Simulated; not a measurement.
# Ti3InC (Pm-3m): single point from an input typed as a dict

Wanted for Ti3InC (Pm-3m): a single point from an input typed as a dict.

Program: an electronic-structure code through its Python package. Level of theory: DFT PBEsol, plane waves, PAW. These are calculated values, not measurements.

## (1) The system

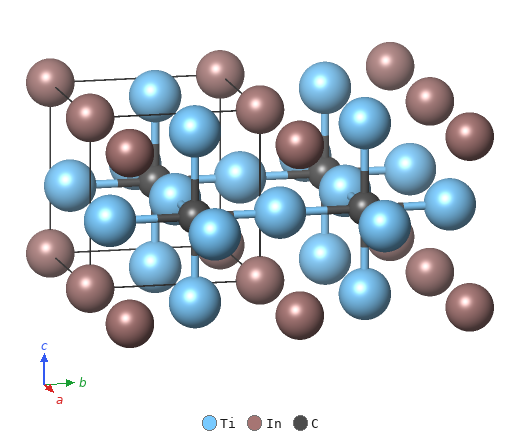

The starting structure, viewed slightly off an axis; titanium blue, indium brown, carbon dark grey. 2×2×1 cells are drawn. Atoms on cell faces are repeated.

No structure file is read: the coordinates are typed or built in the script.

## (2) Script

File deck.py:

```python
# -*- coding: utf-8 -*-
import logging
import sys

import dft as az
import numpy as np

logging.basicConfig(stream=sys.stdout, format="[%(levelname)s] %(message)s")
logger = logging.getLogger("ti3inc")
logger.setLevel(logging.INFO)


def main():
    inputs = {
        "crystal": {
            "lattice": [[4.235561, 0.0, 0.0], [0.0, 4.235561, 0.0], [0.0, 0.0, 4.235561]],
            "atoms": [
                {"symbol": "Ti", "position": [0.5, 0.5, 0.0]},
                {"symbol": "Ti", "position": [0.5, 0.0, 0.5]},
                {"symbol": "Ti", "position": [0.0, 0.5, 0.5]},
                {"symbol": "In", "position": [0.0, 0.0, 0.0]},
                {"symbol": "C", "position": [0.5, 0.5, 0.5]},
            ],
        },
        "kpoints": {"mp_grid": {"kspacing": 0.3}},
        "hamiltonian": {"xc": "pbesol"},
        "scf": {"occupations": {"method": "cold", "width": 0.1}},
        "basis": {"ecutwfc": "35 Ry"},
        "output": {"stress": True, "eigenvalues": True},
    }

    planned = az.Session.from_dict(inputs).plan(threads=1, pin="off")
    outcome = planned.execute()
    rep = outcome.report

    logger.info(f"free energy      {rep['free_energy_ev']:.5f} eV")
    logger.info(f"per atom         {rep['free_energy_ev'] / len(outcome.lattice.sites):.5f} eV")
    logger.info(f"SCF iterations   {rep['n_iterations']}  (converged: {rep['converged']})")

    stress = np.array(rep["stress_gpa"])
    logger.info(f"pressure {np.trace(stress) / 3:.3f} GPa")
    logger.info("stress tensor, GPa, positive in compression")
    print(np.round(stress, 3) + 0.0)


if __name__ == "__main__":
    main()
```

## (3) Launch

On the command line:

```console
> python deck.py
```

Output:

```text
[INFO] free energy      -13196.89939 eV
[INFO] per atom         -2639.37988 eV
[INFO] SCF iterations   6  (converged: True)
[INFO] pressure -3.910 GPa
[INFO] stress tensor, GPa, positive in compression
[[-3.91  0.    0.  ]
 [ 0.   -3.91  0.  ]
 [ 0.    0.   -3.91]]
```

Wall time 2.5 s (1 thread of Arm Neoverse V1, shared host); peak memory 0.42 GiB.

Lines on the test bed's own set-up are left out of the output.

A comment line of the script is reworded here; the code is as run.

## (4) The run's own record

The report of the run holds:

```
                                    item         value
                       SCF cycles in all             6
                         k-points solved            10
                             plane waves          1791
                                   bands            32
                       valence electrons            53
                        free energy (eV)  -13196.89939
                        Fermi level (eV)        13.858
pressure (GPa; positive when compressed)         -3.91
```

## (5) The command-line twin

Run from a file, the same calculation prints its log.

File input.yaml:

```yaml
crystal:
  lattice:
    - [4.235561, 0.0, 0.0]
    - [0.0, 4.235561, 0.0]
    - [0.0, 0.0, 4.235561]
  atoms:
    - { symbol: Ti, position: [0.5, 0.5, 0.0] }
    - { symbol: Ti, position: [0.5, 0.0, 0.5] }
    - { symbol: Ti, position: [0.0, 0.5, 0.5] }
    - { symbol: In, position: [0.0, 0.0, 0.0] }
    - { symbol: C, position: [0.5, 0.5, 0.5] }
kpoints:
  mp_grid: { kspacing: 0.3 }
hamiltonian:
  xc: pbesol
scf:
  occupations: { method: cold, width: 0.1 }
basis:
  ecutwfc: "35 Ry"
output:
  stress: true
  eigenvalues: true
```

On the command line:

```console
> dft run input.yaml --threads 1 --pin off --max-ram 3072MiB --backend cpu --events-out ev --progress --plain --runs-dir out
```

Output:

```text
Warning: RAYON_NUM_THREADS=1 ignored (pool sized by the plan → 1); use --threads N
Engine: dft, aarch64-unknown-linux-gnu
Pseudopotentials: kind: paw
Pseudopotential: Ti, paw, valence charge 12, recommended cutoff 420 eV (normal), Ti.paw
Pseudopotential: In, paw, valence charge 13, recommended cutoff 420 eV (normal), In.paw
Pseudopotential: C, paw, valence charge 4, recommended cutoff 420 eV (normal), C.paw
Functional definition: PBEsol
  exchange = pbesol_x
  correlation = pbesol_c
Crystal: 5 atoms, lattice volume = 75.986 Å³
Basis set: ecut = 476.19925930478996 eV, 1791 PW (Γ)
Bands: 32, of which v1, the nominal top of the filled ones, is band 27 counted from 1 (26 counted from 0)
Symmetry: 48 space group operations
Space group: Pm-3m (ITA 221), of the structure as read, at distance tolerance 4.2e-5 Å
k-points: 10 of 125
Non-local potential: Ti, projectors of the file, l = 0: 3, l = 1: 2, l = 2: 3, l = 3: 1
Non-local potential: In, projectors of the file, l = 0: 2, l = 1: 2, l = 2: 2, l = 3: 2
Non-local potential: C, projectors of the file, l = 0: 2, l = 1: 2, l = 2: 1
PAW form: soft (Blöchl's): semilocal exchange-correlation on the pseudo side does not see the compensation charge
PAW frozen core: Ti, regenerated for the run's functional, and the local potential with it (the file was generated under x = pbe(κ = 0.804, μ = 0.2195149727645171), c = pbe(β = 0.06672455060314922))
PAW frozen core: In, regenerated for the run's functional, and the local potential with it (the file was generated under x = pbe(κ = 0.804, μ = 0.2195149727645171), c = pbe(β = 0.06672455060314922))
PAW frozen core: C, regenerated for the run's functional, and the local potential with it (the file was generated under x = pbe(κ = 0.804, μ = 0.2195149727645171), c = pbe(β = 0.06672455060314922))
PAW one-centre angular grid: Ti, 590 points (default); XC on 64 Gauss nodes
PAW one-centre angular grid: In, 590 points (default); XC on 64 Gauss nodes
PAW one-centre angular grid: C, 110 points (default); XC on 64 Gauss nodes
Initial density: superposition of atomic densities (neutral atoms: chi_scale 0, normalization atom), corrected by the library's trained network
Initial wavefunctions: pseudopotential atomic-orbital guess
Functional: x = pbesol(κ = 0.804, μ = 0.12345679012345678), c = pbesol(β = 0.046)
SCF iter   1: F=—  HF=-13196.923947 eV  |F-HF|=—  |Δ(HF+E_count)|=         —  Δρ=9.11e-3  dr2=9.76e-2  ethr=1.77e-3  ⟨swp⟩=4.7  Hψ=1258  notcnv=0
preconditioner: auto → Resta (q_TF=auto, 2.569 Å⁻¹)  ε∞=8.6  [insulator: Δε(μ)=0.100 eV  Ē_g=8.300 eV  σ=0.100 eV  W_gap=0.67  n_scr=18 (ndim 8)  ℏωp=22.9 eV  f_vac=0.000  D(μ)=5.82/eV (n_scr^D=80)  ε∞_Penn≈8.6]
SCF iter   2: F=—  HF=-13196.902121 eV  |F-HF|=—  |Δ(HF+E_count)|=   2.18e-2  S|Δr|=    0.00e0  Δρ=3.17e-3  dr2=1.11e-2  ethr=1.84e-4  ⟨swp⟩=2.0  Hψ=450  notcnv=0
SCF iter   3: F=—  HF=-13196.899434 eV  |F-HF|=—  |Δ(HF+E_count)|=   2.69e-3  S|Δr|=    0.00e0  Δρ=6.64e-4  dr2=2.63e-4  ethr=2.10e-5  ⟨swp⟩=2.0  Hψ=407  notcnv=0
SCF iter   4: F=—  HF=-13196.899403 eV  |F-HF|=—  |Δ(HF+E_count)|=   3.15e-5  S|Δr|=    0.00e0  Δρ=2.59e-4  dr2=3.33e-5  ethr=4.96e-7  ⟨swp⟩=2.2  Hψ=428  notcnv=0  defer=1
SCF iter   5: F=—  HF=-13196.899388 eV  |F-HF|=—  |Δ(HF+E_count)|=   1.52e-5  S|Δr|=    0.00e0  Δρ=4.11e-5  dr2=1.34e-6  ethr=6.28e-8  ⟨swp⟩=2.0  Hψ=411  notcnv=0
SCF iter   6: F=-13196.899387 eV  HF=-13196.899387 eV  |F-HF|=7.72e-9  |Δ(HF+E_count)|=   1.14e-7  S|Δr|=    0.00e0  Δρ=7.41e-6  dr2=3.34e-8  ethr=1.89e-10  ⟨swp⟩=8.3  Hψ=1308  notcnv=0
SCF 1 converged in 6 iterations: F = -13196.899387 eV  dr2 = 3.34e-8
SCF converged after 6 iterations
Stability not checked: this state was not tested for a lower state beside it, because cold or Methfessel-Paxton smearing, or corrected tetrahedra, fill the levels in a way that the test cannot read (fill_not_monotonic; see scf.lower_state_search)
Free energy (F): -13196.899387 eV
Harris-Foulkes:  -13196.899387 eV  (|F-HF|=7.72e-9)
Internal energy: -13196.887627 eV  (E = F + TS)
E sigma→0 (E₀):  -13196.895467 eV
Entropy (-TS):   -0.011761 eV (-2.352 meV/atom)
Fermi energy:    13.857524 eV
--- Per-component energies (eV) ---
  E_band       = -415.705389
  E_kinetic    = 1151.746586
  E_local      = -3404.949302  (includes V_loc(G=0)·N_el)
  E_nonlocal   = 420.220059
  E_hartree    = 1382.103520
  E_xc         = -554.544452
  E_vxc        = -528.148873  (∫ρ·V_xc dr)
  E_paw        = -7245.265130  (= ΣΔE_a)
  E_vpaw       = -818.787883  (= ΣTr[D̂ρ^β])
  E_aug_tail   = 0.000362  (compensation charges beyond the density's cutoff)
  E_ewald      = -4946.874426
  E_core_change = 0.675156  (= ΣΔE_core)
  E_smearing   = -0.011761  (= −TS)
  E_closure    = -0.000000  (closes the sum)
  Σ components = -13196.899387   (vs F -13196.899387, Δ=0.00e0)
--- Stress (GPa, compression-positive) ---
       -3.910380       0.000000       0.000000
        0.000000      -3.910380       0.000000
        0.000000       0.000000      -3.910380
  P = ⅓ Tr σ = -3.9104 GPa (-39.104 kbar)
--- Band table (eV; the first three rows and the last of 10) ---
  k-point 0: bands = ["-42.9683", "-42.8745", "-42.8745", "-19.4958", "-19.4958", "-19.4958", "-19.2917", "-19.2917", "-19.2917", "-19.1122", "-19.1122", "-19.1122", "-0.3585", "-0.3585", "-0.3429", "-0.3429", "-0.3429", "2.1187", "6.3388", "11.7790", "11.7790", "11.7790", "12.3610", "12.3610", "12.4669", "12.4669", "12.4669", "15.2196", "15.2196", "15.2196", "15.8135", "15.8135"]
  k-point 1: bands = ["-42.9604", "-42.8823", "-42.8744", "-19.4759", "-19.4759", "-19.4658", "-19.2984", "-19.2984", "-19.2941", "-19.1503", "-19.1261", "-19.1261", "-0.3513", "-0.3413", "-0.3380", "-0.3380", "-0.3357", "2.3629", "6.5526", "10.6974", "11.5470", "11.5470", "12.1857", "12.4354", "12.4354", "12.5508", "12.6556", "14.5806", "15.0253", "15.0253", "15.0571", "15.8050"]
  k-point 2: bands = ["-42.9420", "-42.9006", "-42.8742", "-19.4343", "-19.4343", "-19.3901", "-19.3178", "-19.3178", "-19.2981", "-19.2389", "-19.1494", "-19.1494", "-0.3399", "-0.3388", "-0.3300", "-0.3300", "-0.2987", "2.8369", "6.8766", "9.8465", "10.7997", "11.2813", "11.2813", "12.2630", "12.2630", "12.7103", "13.3320", "14.2982", "14.7740", "15.1117", "15.1117", "15.5225"]
  k-point 9: bands = ["-42.9113", "-42.9023", "-42.9023", "-19.6117", "-19.4674", "-19.4646", "-19.4646", "-19.1937", "-19.1937", "-19.1867", "-19.0828", "-19.0828", "-0.3631", "-0.3631", "-0.3631", "-0.2682", "-0.2682", "4.2745", "7.9863", "8.9236", "8.9236", "8.9798", "11.7849", "12.0071", "12.0071", "14.0486", "14.0486", "14.3147", "14.3147", "14.3445", "14.3825", "15.6261"]
```

Run time: 2 s. Hardware: 1 thread of Arm Neoverse V1, shared host; peak memory 0.34 GiB.

Script and command line differ by 0.000 meV in the energy.

## (6) Outcome

```
       quantity                                value
    free energy  -13196.8994 eV (-2639.3799 eV/atom)
gap on the mesh                                 none
       pressure                            -3.91 GPa
```

What this shows: Filled and empty levels meet on the mesh: no gap at this level. The pressure of -3.9 GPa means that the cell would shrink if relaxed at this level. Caveats:
- No spin polarisation was allowed.
- For a metal this k-point mesh is coarse: on a finer one energies can move by several to tens of meV an atom and pressures by half a GPa or more, differences at one mesh by less.
- The structure comes from a database of computed cells and needn't be a stable or known phase.
